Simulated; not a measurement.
# Si₂SnH₆: single points with varied inputs

How do the results and run time of Si₂SnH₆ respond when the settings are drawn wide?

Computed with an electronic-structure code, Gaussian basis. Level: the settings change from run to run.

## Step 1: The molecule

The structure was relaxed beforehand with PBE0-D4 in a triple-zeta def2 set. Sn takes a core potential in def2 sets; no spin-orbit term is included.

SMILES `[SiH2]1[SiH2][SnH2]1`, 9 atoms, charge 0, spin multiplicity 1.

Atoms are counted from 1 here; the program's logs count them from 0.

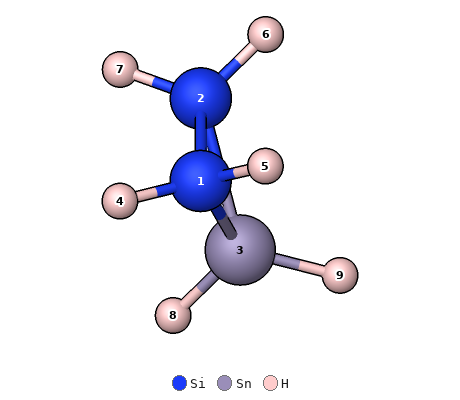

The structure; silicon blue, tin purple, hydrogen pink; atoms are numbered from 1 in the order of the file.

## Step 2: B97/ANO-RCC-VTZP

This run has atoms shaken by 0.08 Å, finite nuclei, a point charge of -1.00 e beside it, relativity set to scalar, high accuracy.

Input file in.yaml:

```yaml
crystal:
  periodic: [false, false, false]
  atoms:
    - {symbol: Si, position_ang: [-0.940798, 0.424032, -1.003025]}
    - {symbol: Si, position_ang: [1.235225, 0.675550, -0.225513]}
    - {symbol: Sn, position_ang: [-0.197079, -0.965161, 1.038251]}
    - {symbol: H, position_ang: [-1.117876, -0.307568, -2.110644]}
    - {symbol: H, position_ang: [-1.955962, 1.543022, -0.664752]}
    - {symbol: H, position_ang: [1.642385, 1.926763, 0.475500]}
    - {symbol: H, position_ang: [2.362253, 0.193630, -1.054181]}
    - {symbol: H, position_ang: [0.039855, -2.707329, 0.920320]}
    - {symbol: H, position_ang: [-0.750932, -0.801098, 2.613027]}
basis:
  gaussian: {orbitals: ANO-RCC-VTZP, nuclear_model: gaussian, point_charges: [{charge: -1.00, position_ang: [4.949, 0.186, -0.753]}]}
hamiltonian: {xc: {name: B97}, pseudopotentials: {relativity: scalar}}
accuracy: high
output: {forces: true}
```

Command:

```
> dft run in.yaml --threads 2 --pin off --events-out ev --progress --plain --max-ram 4352MiB
```

The program printed (excerpt; [...] marks lines left out):

```text
Functional definition: B97
  name "B97"
  cite "Becke, J. Chem. Phys. 107, 8554 (1997) doi:10.1063/1.475007"
[...]
      + integral(e_c_pw_opposite_spin*poly(b97_u_opposite, cos0, cos1, cos2))
4052 factors; integrals over basis functions are off by at most 4.7e-9 eV
[...]
mean field -183946.75461131 eV, -6759.9185483773 hartree, gradient 5.1e-8 eV, S^2 0.000000; 0 other end points of the search recorded, 0 dependent functions left out
[...]
reference -183946.75461642 eV, -6759.9185485649 hartree; 42, 42 occupied and 178, 178 virtual orbitals, 4052 factors
Total energy: -183946.75461642 eV, -6759.9185485649 hartree
Relativity: scalar
Atom 0 at    -0.940798     0.424032    -1.003025 Å, force    -0.342393     2.506945     3.392791 eV/Å
Atom 1 at     1.235225     0.675550    -0.225513 Å, force     1.344467     0.405880    -0.013530 eV/Å
Atom 2 at    -0.197079    -0.965161     1.038251 Å, force     0.156374    -1.250750     0.062978 eV/Å
Atom 3 at    -1.117876    -0.307568    -2.110644 Å, force    -0.714193    -1.699963    -3.122376 eV/Å
Atom 4 at    -1.955962     1.543022    -0.664752 Å, force     0.468058    -0.683477    -0.508153 eV/Å
Atom 5 at     1.642385     1.926763     0.475500 Å, force    -0.323119     0.001356    -0.032331 eV/Å
Atom 6 at     2.362253     0.193630    -1.054181 Å, force     0.081288    -0.140657    -0.072382 eV/Å
Atom 7 at     0.039855    -2.707329     0.920320 Å, force    -0.059974     0.538450    -0.150953 eV/Å
Atom 8 at    -0.750932    -0.801098     2.613027 Å, force    -0.269293     0.289610     0.451365 eV/Å
Dipole moment:     0.656467     0.194217    -0.257940 e Å
```

It took 6.3 min on 2 threads of AMD EPYC 7B13, shared host; peak memory 2 GiB.

Largest force 4.232 eV/Å, dipole 3.51 D.

## Step 3: wB97X/def2-SVPD

Options: charge -1, multiplicity 2, atoms shaken by 0.08 Å, high accuracy.

Input file in.yaml:

```yaml
crystal:
  periodic: [false, false, false]
  atoms:
    - {symbol: Si, position_ang: [-1.083809, 0.304262, -0.895164]}
    - {symbol: Si, position_ang: [1.078093, 0.721636, -0.104145]}
    - {symbol: Sn, position_ang: [-0.265444, -0.999538, 1.005946]}
    - {symbol: H, position_ang: [-1.125449, -0.283553, -2.132395]}
    - {symbol: H, position_ang: [-1.937111, 1.638803, -0.607627]}
    - {symbol: H, position_ang: [1.563725, 1.712896, 0.532485]}
    - {symbol: H, position_ang: [2.233652, 0.192479, -0.895207]}
    - {symbol: H, position_ang: [0.151228, -2.801914, 0.773271]}
    - {symbol: H, position_ang: [-0.849272, -0.675423, 2.668864]}
basis:
  gaussian: {orbitals: def2-SVPD}
total_charge: -1
magnetization: {spin_polarized: true, initial_magnetization: 1}
hamiltonian: {xc: {name: wB97X}}
accuracy: high
output: {forces: true}
```

Launched as before.

The program printed (excerpt; [...] marks lines left out):

```text
Functional definition: wB97X
  name "wB97X"
  cite "Chai & Head-Gordon, J. Chem. Phys. 128, 084106 (2008) doi:10.1063/1.2834918"
  cite "Becke, J. Chem. Phys. 107, 8554 (1997) doi:10.1063/1.475007"
[...]
  # The coefficients of nought are those of the uniform gas.
[...]
      + exact_x_lr(omega)
[...]
      + integral(e_c_pw_opposite_spin*poly(b97_u_opposite, 1, cos1, cos2, cos3, cos4))
2642 factors; integrals over basis functions are off by at most 3.9e-9 eV
607 factors; integrals over basis functions are off by at most 2.1e-9 eV
[...]
mean field -21677.04771345 eV, -796.6168102388 hartree, gradient 9.2e-8 eV, S^2 0.757960; 6 other end points of the search recorded, 0 dependent functions left out
[...]
reference -21677.04771169 eV, -796.6168101740 hartree; 29, 28 occupied and 99, 100 virtual orbitals, 2642 factors
Total energy: -21677.04771169 eV, -796.6168101740 hartree
Atom 0 at    -1.083809     0.304262    -0.895164 Å, force     0.206558     3.048910     3.421846 eV/Å
Atom 1 at     1.078093     0.721636    -0.104145 Å, force    -2.407047    -4.835184    -3.045558 eV/Å
Atom 2 at    -0.265444    -0.999538     1.005946 Å, force     0.068143    -1.412503     0.830401 eV/Å
Atom 3 at    -1.125449    -0.283553    -2.132395 Å, force    -0.747068    -1.006992    -2.770826 eV/Å
Atom 4 at    -1.937111     1.638803    -0.607627 Å, force     0.126341    -0.750085    -1.085474 eV/Å
Atom 5 at     1.563725     1.712896     0.532485 Å, force     2.411317     5.510099     2.986548 eV/Å
Atom 6 at     2.233652     0.192479    -0.895207 Å, force     0.336936    -0.123158    -0.223109 eV/Å
Atom 7 at     0.151228    -2.801914     0.773271 Å, force    -0.123478    -0.020218     0.602468 eV/Å
Atom 8 at    -0.849272    -0.675423     2.668864 Å, force     0.128297    -0.410868    -0.716296 eV/Å
Dipole moment:    -0.085840    -0.064107     0.210979 e Å
```

Wall time 2 min (2 threads of AMD EPYC 7B13, shared host); peak memory 1.6 GiB.

Largest force 6.715 eV/Å, ⟨S²⟩ 0.758.

## Step 4: r2SCAN/def2-TZVP

Set apart from the defaults: multiplicity 3, relativity set to scalar, the search for lower states set to full.

Input file in.yaml:

```yaml
crystal:
  periodic: [false, false, false]
  atoms:
    - {symbol: Si, position_ang: [-0.972022, 0.380502, -0.923261]}
    - {symbol: Si, position_ang: [1.224327, 0.674155, -0.159280]}
    - {symbol: Sn, position_ang: [-0.220358, -1.054161, 1.061126]}
    - {symbol: H, position_ang: [-1.166376, -0.267143, -2.245488]}
    - {symbol: H, position_ang: [-1.942674, 1.480082, -0.690408]}
    - {symbol: H, position_ang: [1.554780, 1.950881, 0.523590]}
    - {symbol: H, position_ang: [2.329284, 0.204516, -1.033391]}
    - {symbol: H, position_ang: [0.084777, -2.709311, 0.832092]}
    - {symbol: H, position_ang: [-0.803238, -0.705922, 2.618020]}
basis:
  gaussian: {orbitals: def2-TZVP}
magnetization: {spin_polarized: true, initial_magnetization: 2}
hamiltonian: {xc: {name: r2SCAN}, pseudopotentials: {relativity: scalar}}
scf: {lower_state_search: full}
output: {forces: true}
```

The command is unchanged.

The program printed (excerpt; [...] marks lines left out):

```text
Functional definition: r2SCAN
  name "r2SCAN"
  cite "Furness, Kaplan, Ning, Perdew & Sun, J. Phys. Chem. Lett. 11, 8208 (2020) doi:10.1021/acs.jpclett.0c02405"
  cite "Furness, Kaplan, Ning, Perdew & Sun, J. Phys. Chem. Lett. 11, 9248 (2020) doi:10.1021/acs.jpclett.0c03077"
  parent r2scan
[...]
1156 factors; their error is unknown
[...]
mean field -21710.47402817 eV, -797.8452046474 hartree, gradient 9.6e-6 eV, S^2 2.013030; 16 other end points of the search recorded, 0 dependent functions left out
[...]
reference -21710.47404992 eV, -797.8452054466 hartree; 29, 27 occupied and 131, 133 virtual orbitals, 1156 factors
Total energy: -21710.47404992 eV, -797.8452054466 hartree
Relativity: scalar
Atom 0 at    -0.972022     0.380502    -0.923261 Å, force     2.303835     0.751321     0.304225 eV/Å
Atom 1 at     1.224327     0.674155    -0.159280 Å, force    -2.101005     0.196285    -1.266576 eV/Å
Atom 2 at    -0.220358    -1.054161     1.061126 Å, force     0.007763     0.156617    -0.172143 eV/Å
Atom 3 at    -1.166376    -0.267143    -2.245488 Å, force    -0.437255    -0.162793    -0.152349 eV/Å
Atom 4 at    -1.942674     1.480082    -0.690408 Å, force    -0.483756    -0.057404    -0.058182 eV/Å
Atom 5 at     1.554780     1.950881     0.523590 Å, force     0.425200     0.060625     0.258586 eV/Å
Atom 6 at     2.329284     0.204516    -1.033391 Å, force     0.472148    -0.042487     0.166715 eV/Å
Atom 7 at     0.084777    -2.709311     0.832092 Å, force    -0.009380    -0.638705     0.292686 eV/Å
Atom 8 at    -0.803238    -0.705922     2.618020 Å, force    -0.177551    -0.263458     0.627038 eV/Å
Dipole moment:    -0.024063    -0.115209     0.117329 e Å
```

Run time: 69 s. Hardware: 2 threads of AMD EPYC 7B13, shared host; peak memory 0.52 GiB.

Largest force 2.461 eV/Å, dipole 0.80 D, ⟨S²⟩ 2.013.

## Step 5: r2SCAN/def2-SVP

Options: atoms shaken by 0.08 Å, the search for lower states set to full.

Input file in.yaml:

```yaml
crystal:
  periodic: [false, false, false]
  atoms:
    - {symbol: Si, position_ang: [-1.013346, 0.325577, -0.914659]}
    - {symbol: Si, position_ang: [1.352683, 0.619134, -0.275283]}
    - {symbol: Sn, position_ang: [-0.217076, -1.070735, 1.168691]}
    - {symbol: H, position_ang: [-1.068775, -0.327904, -2.263022]}
    - {symbol: H, position_ang: [-2.074888, 1.443455, -0.591721]}
    - {symbol: H, position_ang: [1.519338, 1.858349, 0.578909]}
    - {symbol: H, position_ang: [2.344432, 0.323378, -1.033997]}
    - {symbol: H, position_ang: [0.028923, -2.801947, 0.857153]}
    - {symbol: H, position_ang: [-0.685277, -0.714010, 2.707672]}
basis:
  gaussian: {orbitals: def2-SVP}
hamiltonian: {xc: {name: r2SCAN}}
scf: {lower_state_search: full}
output: {forces: true}
```

Launched as before.

The program printed (excerpt; [...] marks lines left out):

```text
Functional definition: r2SCAN
  name "r2SCAN"
  cite "Furness, Kaplan, Ning, Perdew & Sun, J. Phys. Chem. Lett. 11, 8208 (2020) doi:10.1021/acs.jpclett.0c02405"
  cite "Furness, Kaplan, Ning, Perdew & Sun, J. Phys. Chem. Lett. 11, 9248 (2020) doi:10.1021/acs.jpclett.0c03077"
  parent r2scan
[...]
1031 factors; their error is unknown
[...]
mean field -21677.80850290 eV, -796.6447687353 hartree, gradient 1.3e-5 eV, S^2 0.000000; 0 other end points of the search recorded, 0 dependent functions left out
[...]
reference -21677.80851506 eV, -796.6447691820 hartree; 28, 28 occupied and 64, 64 virtual orbitals, 1031 factors
Total energy: -21677.80851506 eV, -796.6447691820 hartree
Atom 0 at    -1.013346     0.325577    -0.914659 Å, force     0.383993     0.595025     0.847916 eV/Å
Atom 1 at     1.352683     0.619134    -0.275283 Å, force    -6.082308     1.380869     4.418938 eV/Å
Atom 2 at    -0.217076    -1.070735     1.168691 Å, force     0.881831    -0.563493    -2.083733 eV/Å
Atom 3 at    -1.068775    -0.327904    -2.263022 Å, force    -0.338855    -0.009154     0.151362 eV/Å
Atom 4 at    -2.074888     1.443455    -0.591721 Å, force     0.872518    -0.731828    -0.531544 eV/Å
Atom 5 at     1.519338     1.858349     0.578909 Å, force     0.134750    -0.218467    -0.323800 eV/Å
Atom 6 at     2.344432     0.323378    -1.033997 Å, force     4.532847    -1.422288    -3.509291 eV/Å
Atom 7 at     0.028923    -2.801947     0.857153 Å, force    -0.157201     0.728041     0.221136 eV/Å
Atom 8 at    -0.685277    -0.714010     2.707672 Å, force    -0.227576     0.241296     0.809016 eV/Å
Dipole moment:     0.003024     0.001654     0.002414 e Å
```

Run time: 2.5 s. Hardware: 2 threads of AMD EPYC 7B13, shared host.

Largest force 7.644 eV/Å, dipole 0.02 D.

[end of part 1 of 2]
